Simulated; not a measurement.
Run report: CH₈GeN₂, molecular dynamics

System: CH₈GeN₂, SMILES C[NH][GeH2][NH2].
Method: RKS PBE-d3bj/6-31G*.

The geometry comes from this level: PBE0-D4/def2-TZVP. Figures and captions count atoms from 1; the log counts them from 0 in places.

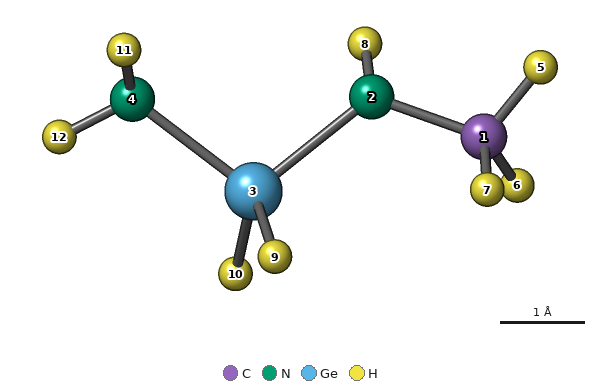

Fig. 1: The starting structure (ball-and-stick view, seen on its broad side; atoms are numbered from 1 in the order of the input). Sticks mark near contacts. Bond lengths as drawn: C–H 1.09 to 1.10 Å, C–N 1.45 Å, Ge–H 1.55 Å, Ge–N 1.83 Å and H–N 1.01 Å.

**Input**
```yaml
crystal:
  periodic: [false, false, false]
  atoms:
    - {symbol: C, position_ang: [-0.506481, 1.855573, 0.406315]}
    - {symbol: N, position_ang: [-0.490807, 0.415753, 0.551066]}
    - {symbol: Ge, position_ang: [0.425555, -0.630749, -0.635449]}
    - {symbol: N, position_ang: [0.384555, -2.298388, 0.121644]}
    - {symbol: H, position_ang: [-0.828858, 2.330102, 1.338333]}
    - {symbol: H, position_ang: [-1.154202, 2.229482, -0.399947]}
    - {symbol: H, position_ang: [0.506459, 2.213939, 0.202025]}
    - {symbol: H, position_ang: [-1.394537, 0.037815, 0.796772]}
    - {symbol: H, position_ang: [1.809244, 0.048081, -0.772036]}
    - {symbol: H, position_ang: [-0.206549, -0.804210, -2.038698]}
    - {symbol: H, position_ang: [0.926407, -2.393681, 0.968727]}
    - {symbol: H, position_ang: [0.606216, -3.058715, -0.504552]}
basis:
  gaussian: {orbitals: "6-31G*"}
hamiltonian: {xc: {name: PBE}, dispersion: d3bj}
md: {timestep: 1 fs, n_steps: 30, ensemble: nvt_nose_hoover, temperature: 1000, initial_velocities: maxwell_boltzmann, seed: 775}
```

Launched with:
```bash
dft run in.yaml --threads 4 --pin off --events-out ev --progress --plain --max-ram 10444MiB
```

**The program's output**
```
Functional definition: PBE
  name "PBE"
  cite "Perdew, Burke & Ernzerhof, Phys. Rev. Lett. 77, 3865 (1996) doi:10.1103/PhysRevLett.77.3865"
  parent pbe
  parameter kappa = 0.804
  parameter beta = 0.06672455060314922
  exchange = pbe_x(kappa = kappa, mu = beta*pi^2/3)
  correlation = pbe_c(beta = beta)
1250 factors; their error is unknown
mean field evaluation 1: about -60628.9855 eV, gradient 8.6e1 eV
mean field evaluation 2: about -60564.0319 eV, gradient 1.7e2 eV
mean field evaluation 4: about -60643.5754 eV, gradient 1.4e1 eV
mean field evaluation 8: about -60643.9644 eV, gradient 3.1e-1 eV
mean field evaluation 16: about -60643.9151 eV, gradient 2.8e-3 eV
mean field -60643.91513426 eV, -2228.6227752618 hartree, gradient 1.5e-5 eV, S^2 0.000000; 0 other end points of the search recorded, 0 dependent functions left out
the calculation of the forces begins
reference -60643.91517025 eV, -2228.6227765846 hartree; 30, 30 occupied and 66, 66 virtual orbitals, 1250 factors
md step     0: t =     0.00 fs  T =  1000.0 K  F+E_penalty+E_count = -60644.13465265 eV  E_kin = 1.292600 eV  conserved = -60642.84205266 eV  (28 SCF iters)
these checks for a lower state are left out or cut short: starts, cluster_reference, orbital_swaps, neighbouring_geometries, increment
1250 factors; their error is unknown
mean field -60643.84899745 eV, -2228.6203447792 hartree, gradient 7.5e-6 eV, S^2 0.000000; 0 other end points of the search recorded, 0 dependent functions left out
the calculation of the forces begins
reference -60643.84903332 eV, -2228.6203460974 hartree; 30, 30 occupied and 66, 66 virtual orbitals, 1250 factors
md step     1: t =     1.00 fs  T =   952.2 K  F+E_penalty+E_count = -60644.06807312 eV  E_kin = 1.230780 eV  conserved = -60642.83729413 eV  (31 SCF iters, 3 dispersion substeps)
[... from here on the SCF iterations and repeated set-up lines of each step are left out, up to the last step ...]
md step     2: t =     2.00 fs  T =   796.3 K  F+E_penalty+E_count = -60643.85796713 eV  E_kin = 1.029339 eV  conserved = -60642.82864457 eV  (31 SCF iters, 3 dispersion substeps)
md step     3: t =     3.00 fs  T =   627.4 K  F+E_penalty+E_count = -60643.63508570 eV  E_kin = 0.810989 eV  conserved = -60642.82416091 eV  (31 SCF iters, 3 dispersion substeps)
md step     4: t =     4.00 fs  T =   501.6 K  F+E_penalty+E_count = -60643.47283864 eV  E_kin = 0.648339 eV  conserved = -60642.82465573 eV  (31 SCF iters, 3 dispersion substeps)
md step     5: t =     5.00 fs  T =   416.2 K  F+E_penalty+E_count = -60643.36570018 eV  E_kin = 0.538043 eV  conserved = -60642.82794683 eV  (31 SCF iters, 3 dispersion substeps)
md step     6: t =     6.00 fs  T =   343.6 K  F+E_penalty+E_count = -60643.27084320 eV  E_kin = 0.444077 eV  conserved = -60642.82722241 eV  (30 SCF iters, 3 dispersion substeps)
md step     7: t =     7.00 fs  T =   305.8 K  F+E_penalty+E_count = -60643.21326454 eV  E_kin = 0.395263 eV  conserved = -60642.81865640 eV  (31 SCF iters, 3 dispersion substeps)
md step     8: t =     8.00 fs  T =   378.8 K  F+E_penalty+E_count = -60643.30964324 eV  E_kin = 0.489700 eV  conserved = -60642.82086911 eV  (31 SCF iters, 3 dispersion substeps)
md step     9: t =     9.00 fs  T =   535.1 K  F+E_penalty+E_count = -60643.52438033 eV  E_kin = 0.691724 eV  conserved = -60642.83401814 eV  (31 SCF iters, 3 dispersion substeps)
md step    10: t =    10.00 fs  T =   647.4 K  F+E_penalty+E_count = -60643.67203428 eV  E_kin = 0.836809 eV  conserved = -60642.83722128 eV  (31 SCF iters, 3 dispersion substeps)
md step    11: t =    11.00 fs  T =   665.4 K  F+E_penalty+E_count = -60643.69048868 eV  E_kin = 0.860146 eV  conserved = -60642.83310366 eV  (31 SCF iters, 3 dispersion substeps)
md step    12: t =    12.00 fs  T =   628.2 K  F+E_penalty+E_count = -60643.63698133 eV  E_kin = 0.812025 eV  conserved = -60642.82852943 eV  (31 SCF iters, 3 dispersion substeps)
md step    13: t =    13.00 fs  T =   589.5 K  F+E_penalty+E_count = -60643.58390410 eV  E_kin = 0.761975 eV  conserved = -60642.82632536 eV  (31 SCF iters, 3 dispersion substeps)
md step    14: t =    14.00 fs  T =   573.1 K  F+E_penalty+E_count = -60643.56419647 eV  E_kin = 0.740848 eV  conserved = -60642.82859293 eV  (30 SCF iters, 3 dispersion substeps)
md step    15: t =    15.00 fs  T =   555.9 K  F+E_penalty+E_count = -60643.54456429 eV  E_kin = 0.718583 eV  conserved = -60642.83211288 eV  (29 SCF iters, 3 dispersion substeps)
md step    16: t =    16.00 fs  T =   509.8 K  F+E_penalty+E_count = -60643.48060331 eV  E_kin = 0.659002 eV  conserved = -60642.82863356 eV  (30 SCF iters, 3 dispersion substeps)
md step    17: t =    17.00 fs  T =   475.3 K  F+E_penalty+E_count = -60643.42787762 eV  E_kin = 0.614330 eV  conserved = -60642.82147505 eV  (30 SCF iters, 3 dispersion substeps)
md step    18: t =    18.00 fs  T =   512.1 K  F+E_penalty+E_count = -60643.47933822 eV  E_kin = 0.661949 eV  conserved = -60642.82628244 eV  (29 SCF iters, 3 dispersion substeps)
md step    19: t =    19.00 fs  T =   577.8 K  F+E_penalty+E_count = -60643.57058134 eV  E_kin = 0.746906 eV  conserved = -60642.83370648 eV  (30 SCF iters, 3 dispersion substeps)
md step    20: t =    20.00 fs  T =   597.1 K  F+E_penalty+E_count = -60643.59288147 eV  E_kin = 0.771822 eV  conserved = -60642.83238202 eV  (30 SCF iters, 3 dispersion substeps)
md step    21: t =    21.00 fs  T =   573.1 K  F+E_penalty+E_count = -60643.55565452 eV  E_kin = 0.740779 eV  conserved = -60642.82754891 eV  (31 SCF iters, 3 dispersion substeps)
md step    22: t =    22.00 fs  T =   555.1 K  F+E_penalty+E_count = -60643.52848856 eV  E_kin = 0.717464 eV  conserved = -60642.82506466 eV  (31 SCF iters, 3 dispersion substeps)
md step    23: t =    23.00 fs  T =   568.7 K  F+E_penalty+E_count = -60643.54730398 eV  E_kin = 0.735147 eV  conserved = -60642.82762620 eV  (31 SCF iters, 3 dispersion substeps)
md step    24: t =    24.00 fs  T =   586.1 K  F+E_penalty+E_count = -60643.57334215 eV  E_kin = 0.757630 eV  conserved = -60642.83271742 eV  (31 SCF iters, 3 dispersion substeps)
md step    25: t =    25.00 fs  T =   556.0 K  F+E_penalty+E_count = -60643.53375640 eV  E_kin = 0.718632 eV  conserved = -60642.83371342 eV  (30 SCF iters, 3 dispersion substeps)
md step    26: t =    26.00 fs  T =   477.1 K  F+E_penalty+E_count = -60643.42295110 eV  E_kin = 0.616645 eV  conserved = -60642.82639041 eV  (31 SCF iters, 3 dispersion substeps)
md step    27: t =    27.00 fs  T =   424.1 K  F+E_penalty+E_count = -60643.34872520 eV  E_kin = 0.548145 eV  conserved = -60642.82203269 eV  (30 SCF iters, 3 dispersion substeps)
md step    28: t =    28.00 fs  T =   439.1 K  F+E_penalty+E_count = -60643.37258928 eV  E_kin = 0.567530 eV  conserved = -60642.82788895 eV  (31 SCF iters, 3 dispersion substeps)
md step    29: t =    29.00 fs  T =   476.6 K  F+E_penalty+E_count = -60643.42144396 eV  E_kin = 0.616020 eV  conserved = -60642.82978601 eV  (31 SCF iters, 3 dispersion substeps)
these checks for a lower state are left out or cut short: starts, cluster_reference, orbital_swaps, neighbouring_geometries, increment
1250 factors; their error is unknown
mean field -60643.24071692 eV, -2228.5979908818 hartree, gradient 8.6e-6 eV, S^2 0.000000; 0 other end points of the search recorded, 0 dependent functions left out
the calculation of the forces begins
reference -60643.24075232 eV, -2228.5979921829 hartree; 30, 30 occupied and 66, 66 virtual orbitals, 1250 factors
1250 factors; their error is unknown
mean field evaluation 256: about -60642.8471 eV, gradient 1.4e1 eV
mean field -60643.24071692 eV, -2228.5979908818 hartree, gradient 3.3e-5 eV, S^2 0.000000; 1 other end points of the search recorded, 0 dependent functions left out
the calculation of the forces begins
reference -60643.24075232 eV, -2228.5979921829 hartree; 30, 30 occupied and 66, 66 virtual orbitals, 1250 factors
md step    30: t =    30.00 fs  T =   507.7 K  F+E_penalty+E_count = -60643.45854701 eV  E_kin = 0.656275 eV  conserved = -60642.82835154 eV  (30 SCF iters, 3 dispersion substeps)
```

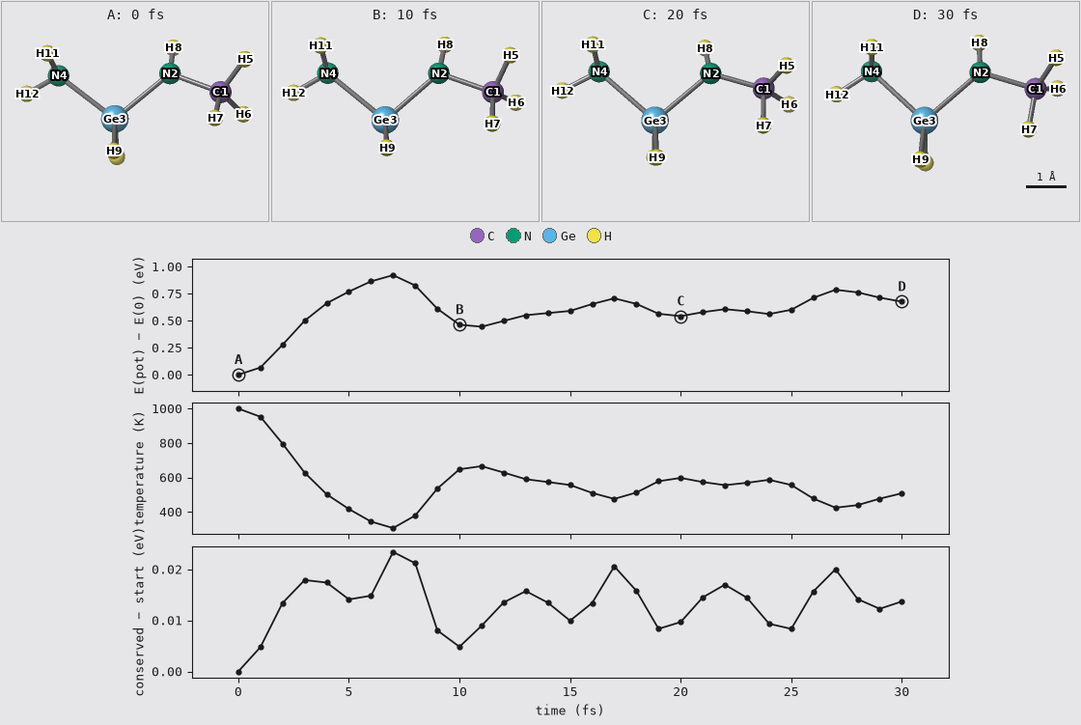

Fig. 2: Frames of the molecular dynamics (ball-and-stick, seen at a tilt) above the curves, on which the letters mark them. The trajectory kept here has 31 frames over 30 fs. The temperature starts at 1000 K, ranges from 306 to 1000 K and averages 524 K over the second half. The potential energy ends 0.676 eV above its first value. The conserved quantity stays within 0.023 eV. After an unweighted best fit of the last frame on the first, the root-mean-square displacement is 0.32 Å, and H6 has moved furthest (0.56 Å).

```
Total energy: -60643.45858242 eV, -2228.6059972912 hartree
Atom 0 at    -0.666133     1.896100     0.436476 Å, force    -0.333387    -1.469567    -0.615367 eV/Å
Atom 1 at    -0.372818     0.453099     0.642028 Å, force    -0.676984    -0.753436     0.148984 eV/Å
Atom 2 at     0.474580    -0.637125    -0.664532 Å, force    -1.398689    -0.009397     0.931092 eV/Å
Atom 3 at     0.189798    -2.332762     0.151476 Å, force     0.391181     0.074822    -2.510779 eV/Å
Atom 4 at    -0.724467     2.392025     1.435396 Å, force     0.763409     0.240959    -0.490587 eV/Å
Atom 5 at    -1.723351     2.017915     0.028842 Å, force     1.071889     0.253950    -0.321758 eV/Å
Atom 6 at     0.166197     2.147458    -0.291752 Å, force    -1.029675     1.109681     0.871286 eV/Å
Atom 7 at    -1.237449    -0.028107     0.984280 Å, force     0.781606     0.114679    -0.295056 eV/Å
Atom 8 at     1.814748    -0.069240    -1.050188 Å, force     1.238414     0.451008     0.498118 eV/Å
Atom 9 at     0.009134    -0.752170    -2.106452 Å, force    -0.902713    -0.199868    -0.713364 eV/Å
Atom 10 at     0.580691    -2.183833     1.054073 Å, force     0.791564    -0.303693     1.492084 eV/Å
Atom 11 at     0.815363    -2.986051    -0.405995 Å, force    -0.696615     0.490861     1.005347 eV/Å
Dipole moment:     0.096576     0.023856     0.032195 e Å
```

**Trajectory as extended XYZ (Å, eV, eV/Å), 8 of the 31 frames kept, from step=0 to step=30**
```
12
Properties=species:S:1:pos:R:3:forces:R:3 step=0 time_fs=0.0 energy=-60644.13465 temperature=1000.0
C    -0.5065    1.8556    0.4063   -0.0262  -0.0310  -0.0471
N    -0.4908    0.4158    0.5511    0.3595   0.0671   0.3113
Ge    0.4256   -0.6307   -0.6354    0.1199   0.0184  -0.1586
N     0.3846   -2.2984    0.1216   -0.5482  -0.0128   0.1096
H    -0.8289    2.3301    1.3383   -0.1185   0.1776   0.3323
H    -1.1542    2.2295   -0.3999   -0.2310   0.1815  -0.2834
H     0.5065    2.2139    0.2020    0.3430   0.1022  -0.0720
H    -1.3945    0.0378    0.7968   -0.4952  -0.2386   0.0779
H     1.8092    0.0481   -0.7720    0.2388   0.1883  -0.0344
H    -0.2065   -0.8042   -2.0387   -0.0955  -0.0871  -0.2856
H     0.9264   -2.3937    0.9687    0.3270   0.0086   0.4279
H     0.6062   -3.0587   -0.5046    0.1264  -0.3742  -0.3779
12
Properties=species:S:1:pos:R:3:forces:R:3 step=4 time_fs=4.0 energy=-60643.47284 temperature=501.6
C    -0.5001    1.8891    0.3944   -2.9812  -1.8957   1.0905
N    -0.4729    0.3968    0.5549   -1.0586   0.8759   0.8132
Ge    0.4347   -0.6239   -0.6415   -0.0635  -0.8577  -0.5159
N     0.3598   -2.3297    0.1376    0.0490  -0.4106  -1.1231
H    -0.9651    2.1733    1.3855    1.3696   0.8149  -0.3520
H    -1.3864    2.1619   -0.2632    1.2904   0.2815  -0.4272
H     0.4946    2.2212    0.1086    0.0564   0.7184   0.0829
H    -1.4353    0.1061    0.8880    1.3549  -0.1663  -0.7228
H     1.8986    0.1066   -0.6923   -0.8600  -0.3344  -0.2586
H    -0.3916   -0.8836   -2.0379    0.8178   0.2146   0.5245
H     0.8051   -2.3762    1.0706    0.1137  -0.3799  -0.7323
H     0.6080   -3.1012   -0.5636   -0.0884   1.1395   1.6208
12
Properties=species:S:1:pos:R:3:forces:R:3 step=9 time_fs=9.0 energy=-60643.52438 temperature=535.1
C    -0.5354    1.8990    0.3958   -0.3881  -1.8860   0.5157
N    -0.4561    0.3897    0.5676    1.2938   2.0791  -0.2575
Ge    0.4456   -0.6180   -0.6503   -0.7731  -1.6558   0.4624
N     0.3247   -2.3629    0.1494   -0.9096   2.0228  -0.6718
H    -0.8758    2.1581    1.4024    0.7161   1.1317   0.4020
H    -1.4341    2.1421   -0.1965    0.4096   0.4149  -0.8095
H     0.4397    2.3439    0.0301   -1.0340  -0.2519   0.4915
H    -1.3507    0.1134    0.9063   -0.9753  -0.9242   0.1165
H     1.8493    0.1164   -0.6508   -0.2817  -0.1573  -0.4580
H    -0.4560   -0.9373   -1.9443    0.8133   0.2949   0.0258
H     0.6927   -2.4260    1.0805    0.6144  -0.1532   0.6359
H     0.6459   -3.0851   -0.4590    0.5146  -0.9149  -0.4528
12
Properties=species:S:1:pos:R:3:forces:R:3 step=13 time_fs=13.0 energy=-60643.58390 temperature=589.5
C    -0.5757    1.8802    0.4078   -0.6003  -0.7245   1.6063
N    -0.4329    0.4068    0.5774   -1.3532   0.6364   0.6627
Ge    0.4528   -0.6171   -0.6563   -0.9175  -1.8176   1.7168
N     0.2893   -2.3686    0.1543    1.0578  -1.0913  -0.7971
H    -0.6698    2.3209    1.4410   -0.5261  -0.0875  -0.6396
H    -1.3837    2.1913   -0.2625   -0.6507   0.0579   0.0751
H     0.2641    2.4238    0.0303    1.5243  -0.1872  -0.6156
H    -1.3626   -0.0036    0.9081    1.4425   0.5562  -0.6686
H     1.7624    0.0997   -0.6926    1.0791   0.4361  -0.4635
H    -0.3763   -0.9342   -1.8669   -0.1396   0.0037  -1.2268
H     0.6752   -2.4917    1.1134   -0.0382   0.4645  -0.5267
H     0.7389   -3.1805   -0.4172   -0.8782   1.7531   0.8770
12
Properties=species:S:1:pos:R:3:forces:R:3 step=17 time_fs=17.0 energy=-60643.42788 temperature=475.3
C    -0.6200    1.8556    0.4354    1.1071   2.6378  -0.7437
N    -0.4190    0.4327    0.5922    1.2811   0.7113  -0.4837
Ge    0.4581   -0.6198   -0.6590   -0.0980  -1.0224   1.1653
N     0.2615   -2.3797    0.1519   -0.5741   2.2715   1.6023
H    -0.5382    2.4746    1.4023   -1.1902  -1.0469  -0.5737
H    -1.4087    2.2431   -0.3111    0.0533  -0.6750   1.3354
H     0.2481    2.4435   -0.0326   -0.0069  -1.5021  -0.0111
H    -1.2335   -0.0729    0.8386   -1.5138  -0.4250   0.6162
H     1.8073    0.1322   -0.8026    0.2430  -0.1085  -0.2066
H    -0.3024   -0.9245   -1.9516   -0.0614   0.0984  -0.6268
H     0.6623   -2.4909    1.1029   -0.2860   0.7772  -0.1012
H     0.7456   -3.0952   -0.2993    1.0458  -1.7163  -1.9724
12
Properties=species:S:1:pos:R:3:forces:R:3 step=21 time_fs=21.0 energy=-60643.55565 temperature=573.1
C    -0.6511    1.8587    0.4544    2.3204   0.9415  -2.2989
N    -0.3984    0.4619    0.6046   -1.0330  -2.3303   0.3644
Ge    0.4632   -0.6248   -0.6594    0.2315  -0.1943  -0.5949
N     0.2328   -2.3760    0.1578    1.0663  -0.2889  -1.7013
H    -0.5706    2.4988    1.3077   -0.5007   0.0818   1.6431
H    -1.4504    2.2087   -0.1927   -0.9987  -0.1804  -0.1697
H     0.2517    2.2696   -0.1058   -0.4541  -0.3424   0.1625
H    -1.2309   -0.1509    0.8275    0.5560   1.1372   0.1594
H     1.8911    0.1505   -0.9416   -0.7418  -0.6301   0.2696
H    -0.2348   -0.8998   -2.1233    0.3643   0.2446   0.8267
H     0.6233   -2.3838    1.0938    0.2756   0.1761   0.6425
H     0.8169   -3.1213   -0.3692   -1.0858   1.3852   0.6966
12
Properties=species:S:1:pos:R:3:forces:R:3 step=26 time_fs=26.0 energy=-60643.42295 temperature=477.1
C    -0.6574    1.8807    0.4464   -0.8825  -0.0774   0.1851
N    -0.3834    0.4674    0.6245    0.3970  -1.1424  -0.0071
Ge    0.4701   -0.6316   -0.6615   -0.4396   0.0063  -0.6665
N     0.2098   -2.3661    0.1514   -0.6998   3.0657   1.4379
H    -0.7020    2.4888    1.4224    0.6068  -0.7556  -0.9454
H    -1.6580    2.1147   -0.0529    0.9996  -0.2032  -0.0271
H     0.2029    2.0394   -0.1930    0.2007   2.0329  -0.3382
H    -1.1858   -0.0739    0.8697   -1.1075  -0.5545   0.6657
H     1.8600    0.0520   -1.0549   -0.1229  -0.2347   0.5988
H    -0.0883   -0.8228   -2.1779   -0.1363   0.0403   0.7360
H     0.5971   -2.2287    1.1208   -0.1064  -0.6029  -0.8953
H     0.7643   -2.9812   -0.3784    1.2910  -1.5746  -0.7440
12
Properties=species:S:1:pos:R:3:forces:R:3 step=30 time_fs=30.0 energy=-60643.45855 temperature=507.7
C    -0.6661    1.8961    0.4365   -0.3334  -1.4696  -0.6154
N    -0.3728    0.4531    0.6420   -0.6770  -0.7534   0.1490
Ge    0.4746   -0.6371   -0.6645   -1.3987  -0.0094   0.9311
N     0.1898   -2.3328    0.1515    0.3912   0.0748  -2.5108
H    -0.7245    2.3920    1.4354    0.7634   0.2410  -0.4906
H    -1.7234    2.0179    0.0288    1.0719   0.2540  -0.3218
H     0.1662    2.1475   -0.2918   -1.0297   1.1097   0.8713
H    -1.2374   -0.0281    0.9843    0.7816   0.1147  -0.2951
H     1.8147   -0.0692   -1.0502    1.2384   0.4510   0.4981
H     0.0091   -0.7522   -2.1065   -0.9027  -0.1999  -0.7134
H     0.5807   -2.1838    1.0541    0.7916  -0.3037   1.4921
H     0.8154   -2.9861   -0.4060   -0.6966   0.4909   1.0053
```

**Summary**

```json
{"quantity": "outcome", "value": "finished"}
{"quantity": "mean temperature over the second half", "value": "524 K"}
{"quantity": "trajectory", "value": "30 steps, 30 fs"}
{"quantity": "ensemble", "value": "nvt_nose_hoover"}
{"quantity": "temperature in the input", "value": "1000 K"}
{"quantity": "time step", "value": "1 fs"}
{"quantity": "potential energy (last step)", "value": "−60643.4586 eV"}
{"quantity": "mean-field energy (last step)", "value": "−60643.2408 eV"}
{"quantity": "dispersion energy (last step)", "value": "−0.2178 eV"}
{"quantity": "SCF solution under orbital rotations (last step)", "value": "stable"}
{"quantity": "largest force (length of the vector) (last step)", "value": "2.542 eV/Å"}
{"quantity": "dipole moment (last step)", "value": "0.50 D"}
{"quantity": "hardware", "value": "4 threads of Intel Xeon, 15 GiB of memory available, shared host"}
{"quantity": "wall time", "value": "17 s (CPU time 60 s)"}
{"quantity": "peak memory", "value": "0.45 GiB"}
```

**Remarks**

So short a trajectory is not equilibrated. The temperature stays far from the 1000 K of the thermostat over the second half: the run isn't equilibrated.
